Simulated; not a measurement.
**Run report: BiF3, field-gradient calculation (part 1 of 2)**

The run: field-gradient calculation of BiF3 (Pnma, 16 atoms in the cell). Method and program: DFT, r2SCAN, plane-wave PAW, default files, scalar-relativistic, no spin polarisation.

It belongs to a series of runs on one base structure; here: functional r2SCAN at the relaxed positions. Figures and captions count atoms from 1; the log counts them from 0 in places.

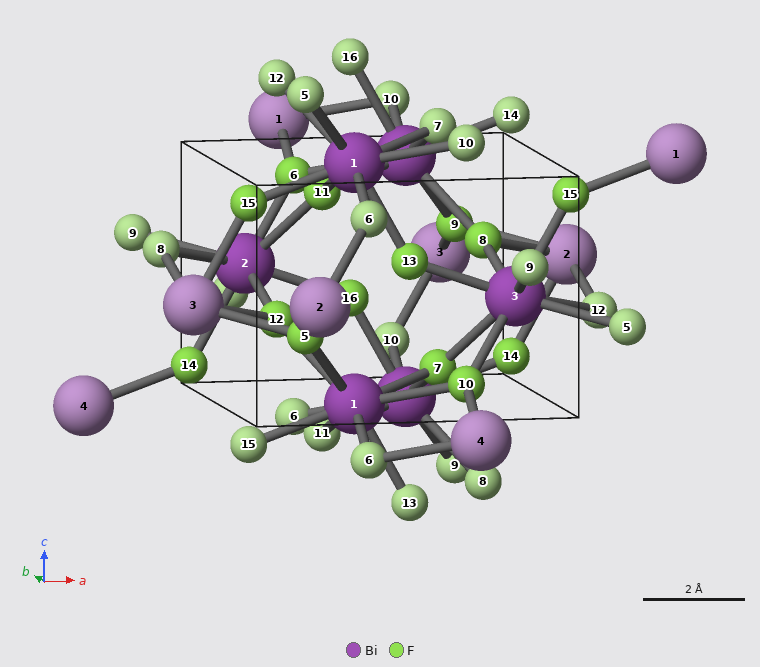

Figure 1. The structure (ball-and-stick view of the cell of the calculation, seen slightly off an axis; neighbours outside the cell are drawn fainter; atoms are numbered from 1 in the order of the input).

Input
```yaml
crystal:
  lattice:
    - [6.5614, 0.0, 0.0]
    - [0.0, 7.0153, 0.0]
    - [0.0, 0.0, 4.8414]
  atoms:
    - { symbol: Bi, position: [0.3619024164, 0.25, 0.0357682864] }
    - { symbol: Bi, position: [0.1380975836, 0.75, 0.5357682864] }
    - { symbol: Bi, position: [0.8619024164, 0.25, 0.4642317136] }
    - { symbol: Bi, position: [0.6380975836, 0.75, 0.9642317136] }
    - { symbol: F, position: [0.1653080122, 0.0604729605, 0.3595828181] }
    - { symbol: F, position: [0.3346919878, 0.9395270395, 0.8595828181] }
    - { symbol: F, position: [0.6653080122, 0.4395270395, 0.1404171819] }
    - { symbol: F, position: [0.8346919878, 0.5604729605, 0.6404171819] }
    - { symbol: F, position: [0.8346919878, 0.9395270395, 0.6404171819] }
    - { symbol: F, position: [0.6653080122, 0.0604729605, 0.1404171819] }
    - { symbol: F, position: [0.3346919878, 0.5604729605, 0.8595828181] }
    - { symbol: F, position: [0.1653080122, 0.4395270395, 0.3595828181] }
    - { symbol: F, position: [0.5337941728, 0.25, 0.6202821848] }
    - { symbol: F, position: [0.9662058272, 0.75, 0.1202821848] }
    - { symbol: F, position: [0.0337941728, 0.25, 0.8797178152] }
    - { symbol: F, position: [0.4662058272, 0.75, 0.3797178152] }
kpoints:
  mp_grid: { grid: [3, 3, 4] }
scf:
  occupations: { method: fermi_dirac, width: 0.02 }
hamiltonian:
  xc: r2scan
  pseudopotentials: { kind: paw }
output:
  forces: true
  stress: true
  populations: true
  efg: { quadrupole_moments_barn: { Bi: -0.516 }, contact_densities: true }
  write_density: true
  write_potential: true
  elf: true
  volumetric_format: npy
```

Launch command:
```bash
dft run input.yaml --threads 1 --pin off --max-ram 3072MiB --backend cpu --events-out ev --progress --plain --runs-dir out
```

What the program printed
```
Bi: output.efg is read without spin–orbit coupling, which moves field gradients at and beside such atoms by some per cent and up to a factor of two; PAW files take it under magnetization.noncollinear and magnetization.spin_orbit
Engine: dft, x86_64-unknown-linux-gnu
Pseudopotentials: kind: paw
Pseudopotential: Bi, paw, valence charge 15, recommended cutoff 500 eV (meta_gga), Bi.paw
Pseudopotential: F, paw, valence charge 7, recommended cutoff 500 eV (meta_gga), F.paw
Functional definition: r2SCAN
  parameter k0 = 0.174
  parameter k1 = 0.065
  parameter a1 = 4.9479
  exchange = r2scan_x(k0 = k0, k1 = k1, a1 = a1)
  correlation = r2scan_c
Crystal: 16 atoms, lattice volume = 222.851 Å³
Basis set: ecut = 500 eV, 5659 PW (Γ), exchange–correlation on 192×216×144 points (64 copies of the dense FFT grid, shifted against one another)
Bands: 88, of which v1, the nominal top of the filled ones, is band 72 counted from 1 (71 counted from 0)
Symmetry: 8 space group operations
Space group: Pnma (ITA 62), of the structure as read, at distance tolerance 6.1e-5 Å
k-points: 12 of 36
Non-local potential: Bi, projectors of the file, l = 0: 2, l = 1: 2, l = 2: 2, l = 3: 2
Non-local potential: F, projectors of the file, l = 0: 2, l = 1: 2, l = 2: 1
PAW form: soft (Blöchl's): semilocal exchange-correlation on the pseudo side does not see the compensation charge
PAW frozen core: Bi, regenerated for the run's functional (the file was generated under x = pbe(κ = 0.804, μ = 0.2195149727645171), c = pbe(β = 0.06672455060314922))
PAW frozen core: F, regenerated for the run's functional (the file was generated under x = pbe(κ = 0.804, μ = 0.2195149727645171), c = pbe(β = 0.06672455060314922))
PAW one-centre angular grid: Bi, 590 points (default); XC on 160 Gauss nodes
PAW one-centre angular grid: F, 302 points (default); XC on 160 Gauss nodes
Initial density: superposition of atomic densities (neutral atoms: chi_scale 0, normalization atom), corrected by the library's trained network
Initial wavefunctions: pseudopotential atomic-orbital guess
Functional: x = r2scan, c = r2scan; τ floored in thin density (d = 2e-4 eV/Å³)
SCF iter   1: F=—  HF=-59368.098236 eV  |F-HF|=—  |Δ(HF+E_count)|=         —  Δρ=1.03e-2  dr2=2.23e-1  dr2_τ=3.91e-1  ethr=1.77e-3  ⟨swp⟩=6.1  Hψ=4067  notcnv=0  defer=15
preconditioner: auto → Resta (q_TF=auto, 2.537 Å⁻¹)  ε∞=3.2  [insulator: Δε(μ)=5.431 eV  Ē_g=20.250 eV  σ=0.020 eV  W_gap=1.00  n_scr=62 (ndim 8)  ℏωp=29.8 eV  f_vac=0.070  D(μ)=0.00/eV (n_scr^D=0)  ε∞_Penn≈3.2]
SCF iter   2: F=—  HF=-59368.276342 eV  |F-HF|=—  |Δ(HF+E_count)|=   1.78e-1  Δρ=4.70e-3  dr2=2.35e-2  dr2_τ=5.08e-3  ethr=1.55e-4  ⟨swp⟩=2.2  Hψ=1836  notcnv=0  defer=120
SCF iter   3: F=—  HF=-59368.276318 eV  |F-HF|=—  |Δ(HF+E_count)|=   2.33e-5  Δρ=1.93e-3  dr2=5.83e-3  dr2_τ=5.89e-4  ethr=1.63e-5  ⟨swp⟩=2.0  Hψ=1008  notcnv=0  defer=120
SCF iter   4: F=—  HF=-59368.275676 eV  |F-HF|=—  |Δ(HF+E_count)|=   6.42e-4  Δρ=3.14e-4  dr2=1.30e-4  dr2_τ=1.77e-5  ethr=4.05e-6  ⟨swp⟩=2.0  Hψ=1441  notcnv=0  defer=120
SCF iter   5: F=—  HF=-59368.275704 eV  |F-HF|=—  |Δ(HF+E_count)|=   2.80e-5  Δρ=9.06e-5  dr2=1.55e-5  dr2_τ=8.94e-7  ethr=9.03e-8  ⟨swp⟩=2.0  Hψ=1607  notcnv=0  defer=120
SCF iter   6: F=—  HF=-59368.276004 eV  |F-HF|=—  |Δ(HF+E_count)|=   2.99e-4  Δρ=3.16e-5  dr2=1.51e-6  dr2_τ=1.30e-7  ethr=1.08e-8  ⟨swp⟩=2.2  Hψ=1422  notcnv=0  defer=120
SCF iter   7: F=—  HF=-59368.276003 eV  |F-HF|=—  |Δ(HF+E_count)|=   2.04e-7  Δρ=1.24e-5  dr2=2.16e-7  dr2_τ=2.34e-8  ethr=1.05e-9  ⟨swp⟩=2.3  Hψ=1762  notcnv=0  defer=120
SCF iter   8: F=-59368.276003 eV  HF=-59368.276003 eV  |F-HF|=5.75e-10  |Δ(HF+E_count)|=   1.36e-9  Δρ=2.04e-6  dr2=9.32e-9  dr2_τ=7.18e-10  ethr=6.94e-11  ⟨swp⟩=16.4  Hψ=8864  notcnv=0
SCF 1 converged in 8 iterations: F = -59368.276003 eV  dr2 = 9.32e-9
  greatest PAW one-centre occupation: 0.991 electrons in one spin orbital (limit 2), on the Bi atom at site 2 (counted from 0), in its partial waves of l = 2
```

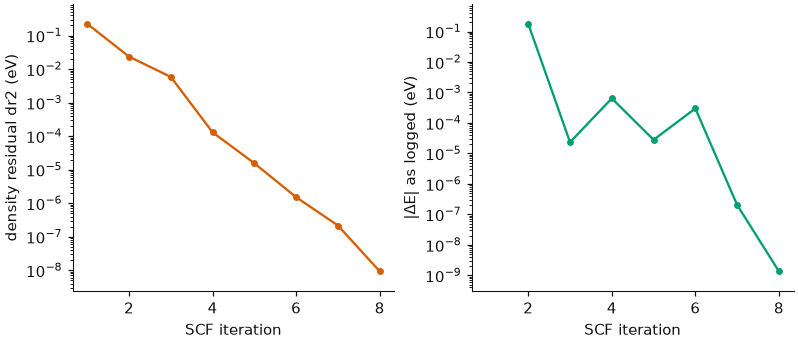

Figure 2. Convergence of the self-consistent field: density residual dr2 and size of the energy change against the SCF iteration. The residual falls at every step.

```
SCF converged after 8 iterations
Free energy (F): -59368.276003 eV
Harris-Foulkes:  -59368.276003 eV  (|F-HF|=5.75e-10)
Internal energy: -59368.276003 eV  (E = F + TS)
E sigma→0 (E₀):  -59368.276003 eV
Fermi energy:    8.294497 eV
--- Per-component energies (eV) ---
  E_band       = -844.450998
  E_kinetic    = 3693.086384
  E_local      = -12089.367250  (includes V_loc(G=0)·N_el)
  E_nonlocal   = 3140.938697
  E_hartree    = 4152.663662
  E_xc         = -1522.869938
  E_vxc        = -2027.224239  (∫ρ·V_xc dr)
  E_paw        = -45185.311018  (= ΣΔE_a)
  E_vpaw       = -2010.520326  (= ΣTr[D̂ρ^β])
  E_aug_tail   = 0.011130  (compensation charges beyond the density's cutoff)
  E_vtau       = 143.290338  (kinetic-family band-sum trace: ∫τ·v_τ [+ j·A + Jᵃ·Aᵃ] dr)
  E_ewald      = -11560.553161
  E_core_change = 3.125490  (= ΣΔE_core)
  E_smearing   = -0.000000  (= −TS)
  E_closure    = 0.000000  (closes the sum)
  Σ components = -59368.276003   (vs F -59368.276003, Δ=0.00e0)
--- Forces (eV/Å), atoms counted from 1 ---
  atom   1  Bi    -0.05581819    -0.00000000    -0.08032211
  atom   2  Bi     0.05581819    -0.00000000    -0.08032211
  atom   3  Bi    -0.05581819     0.00000000     0.08032211
  atom   4  Bi     0.05581819     0.00000000     0.08032211
  atom   5  F     -0.02587610    -0.04245196     0.01892826
  atom   6  F      0.02587610     0.04245196     0.01892826
  atom   7  F     -0.02587610     0.04245196    -0.01892826
  atom   8  F      0.02587610    -0.04245196    -0.01892826
  atom   9  F      0.02587610     0.04245196    -0.01892826
  atom  10  F     -0.02587610    -0.04245196    -0.01892826
  atom  11  F      0.02587610    -0.04245196     0.01892826
  atom  12  F     -0.02587610     0.04245196     0.01892826
  atom  13  F      0.07041336    -0.00000000     0.05877415
  atom  14  F     -0.07041336    -0.00000000     0.05877415
  atom  15  F      0.07041336     0.00000000    -0.05877415
  atom  16  F     -0.07041336     0.00000000    -0.05877415
  max |Σ_I F_I| component: 2.78e-17 eV/Å
--- Stress (GPa, compression-positive) ---
       -0.924427      -0.000000       0.000000
       -0.000000       0.462949       0.000000
        0.000000       0.000000      -1.031519
  P = ⅓ Tr σ = -0.4977 GPa (-4.977 kbar)
--- PAW observables at the nuclei: V_zz in 10²¹ V/m², potentials from the cell's mean, atoms counted from 1 ---
  atom   1  Bi V_zz =    +9.338443   η = 0.5557   by run symmetry: allowed   C_q = -116.5141 MHz
            electrostatic potential = -17827.255200 V   contact ρ = 17899597.040445 e/Å³
  atom   2  Bi V_zz =    +9.338443   η = 0.5557   by run symmetry: allowed   C_q = -116.5141 MHz
            electrostatic potential = -17827.255200 V   contact ρ = 17899597.040445 e/Å³
  atom   3  Bi V_zz =    +9.338443   η = 0.5557   by run symmetry: allowed   C_q = -116.5141 MHz
            electrostatic potential = -17827.255200 V   contact ρ = 17899597.040445 e/Å³
  atom   4  Bi V_zz =    +9.338443   η = 0.5557   by run symmetry: allowed   C_q = -116.5141 MHz
            electrostatic potential = -17827.255200 V   contact ρ = 17899597.040445 e/Å³
  atom   5  F  V_zz =    -6.707855   η = 0.6104   by run symmetry: allowed
            electrostatic potential = -741.365365 V   contact ρ = 3121.266114 e/Å³
  atom   6  F  V_zz =    -6.707855   η = 0.6104   by run symmetry: allowed
            electrostatic potential = -741.365365 V   contact ρ = 3121.266114 e/Å³
  atom   7  F  V_zz =    -6.707855   η = 0.6104   by run symmetry: allowed
            electrostatic potential = -741.365365 V   contact ρ = 3121.266114 e/Å³
  atom   8  F  V_zz =    -6.707855   η = 0.6104   by run symmetry: allowed
            electrostatic potential = -741.365365 V   contact ρ = 3121.266114 e/Å³
  atom   9  F  V_zz =    -6.707855   η = 0.6104   by run symmetry: allowed
            electrostatic potential = -741.365365 V   contact ρ = 3121.266114 e/Å³
  atom  10  F  V_zz =    -6.707855   η = 0.6104   by run symmetry: allowed
            electrostatic potential = -741.365365 V   contact ρ = 3121.266114 e/Å³
  atom  11  F  V_zz =    -6.707855   η = 0.6104   by run symmetry: allowed
            electrostatic potential = -741.365365 V   contact ρ = 3121.266114 e/Å³
  atom  12  F  V_zz =    -6.707855   η = 0.6104   by run symmetry: allowed
            electrostatic potential = -741.365365 V   contact ρ = 3121.266114 e/Å³
  atom  13  F  V_zz =    +9.043438   η = 0.6893   by run symmetry: allowed
            electrostatic potential = -741.399740 V   contact ρ = 3121.331715 e/Å³
  atom  14  F  V_zz =    +9.043438   η = 0.6893   by run symmetry: allowed
            electrostatic potential = -741.399740 V   contact ρ = 3121.331715 e/Å³
  atom  15  F  V_zz =    +9.043438   η = 0.6893   by run symmetry: allowed
            electrostatic potential = -741.399740 V   contact ρ = 3121.331715 e/Å³
  atom  16  F  V_zz =    +9.043438   η = 0.6893   by run symmetry: allowed
            electrostatic potential = -741.399740 V   contact ρ = 3121.331715 e/Å³
--- Band table (eV; the first three rows and the last of 12) ---
  k-point 0: bands = ["-17.4188", "-17.3495", "-17.2829", "-17.2007", "-17.0643", "-17.0286", "-17.0028", "-16.9834", "-16.9476", "-16.9223", "-16.8360", "-16.6101", "-16.1956", "-16.1769", "-16.1686", "-16.1657", "-16.1656", "-16.1615", "-16.1512", "-16.1296", "-16.1237", "-16.1233", "-16.1056", "-15.9673", "-15.9407", "-15.6247", "-15.5931", "-15.5328", "-15.5271", "-15.4822", "-15.2593", "-15.2519", "-3.8427", "-3.2558", "-3.2140", "-1.0932", "0.8765", "0.9872", "1.1484", "1.1565", "1.7687", "1.8860", "1.8978", "2.0136", "2.2602", "2.2942", "2.4872", "2.4872", "2.6880", "2.7683", "2.8665", "2.9078", "2.9656", "2.9720", "3.3446", "3.3573", "3.3705", "3.4020", "3.4779", "3.5083", "3.5960", "3.7396", "3.7457", "4.0558", "4.0689", "4.1849", "4.1912", "4.1936", "4.3222", "5.3675", "5.3893", "5.6228", "11.0865", "11.3482", "11.7088", "11.9876", "12.2412", "13.1013", "13.1830", "13.2451", "13.9780", "14.0325", "14.2495", "14.6789", "16.4816", "18.5910", "18.6987", "18.8153"]
  k-point 1: bands = ["-17.3403", "-17.3108", "-17.2635", "-17.1488", "-17.0821", "-17.0594", "-17.0345", "-17.0057", "-16.9723", "-16.9308", "-16.8733", "-16.7214", "-16.1875", "-16.1772", "-16.1688", "-16.1659", "-16.1648", "-16.1628", "-16.1286", "-16.1273", "-16.1166", "-16.1096", "-16.0530", "-15.8606", "-15.8391", "-15.6417", "-15.5925", "-15.5859", "-15.5532", "-15.4702", "-15.3259", "-15.3224", "-3.6351", "-3.3910", "-3.2706", "-1.7597", "1.0330", "1.0345", "1.1835", "1.3636", "1.5356", "1.8461", "2.0017", "2.0681", "2.2839", "2.3890", "2.4557", "2.5326", "2.6255", "2.7814", "2.9663", "3.0723", "3.2075", "3.2186", "3.3327", "3.4049", "3.4407", "3.4480", "3.5080", "3.5646", "3.5774", "3.7916", "3.7983", "3.8556", "4.0432", "4.0585", "4.2600", "4.2713", "4.3274", "5.1811", "5.2717", "5.4727", "11.0029", "11.5151", "11.5703", "11.9038", "12.4685", "12.8486", "13.2791", "13.2822", "13.4370", "14.0187", "14.1918", "14.3267", "17.6662", "19.0250", "19.0319", "19.1878"]
```

Time and hardware: the run behind this (16 atoms in its input) took 45 s of wall time on one thread (processor not recorded). The program was a development build.
